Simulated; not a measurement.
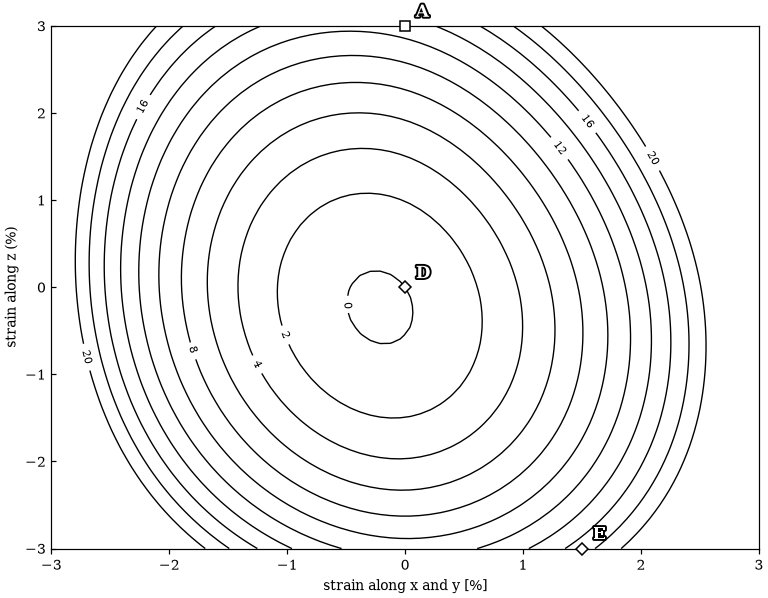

GaP (P6_3mc, No. 186; 4 atoms in the cell). The cell is strained homogeneously, by one strain along x and y and another along z, with fractional coordinates fixed (x along [1 0 0], z along [0 0 1] of the conventional cell). First axis: strain along x and y. Second axis: strain along z. Grid: 5 × 5 points. Energies are in meV/atom, from the lowest grid point. The reference cell is the one listed in the database, not relaxed at this level. The calculation used an electronic-structure code, DFT PBEsol, scalar-relativistic, plane waves, PAW. Settings: cutoff 420 eV, k-mesh 12×12×4 in the order of the run's cell vectors, gaussian smearing 0.05 eV, no spin polarisation.

In the figure: contour lines labelled in meV/atom (none above 20), lettered points. Between grid points the surface is interpolated.

Is E the lowest point of the computed grid?

No. E lies 17.1 meV/atom above the lowest grid point, which is at strain along x and y = 0.0 %, strain along z = 0.0 %.

Rank the lettered points by energy, lowest first.

D (0.0 meV/atom), A (13.1 meV/atom), E (17.1 meV/atom).
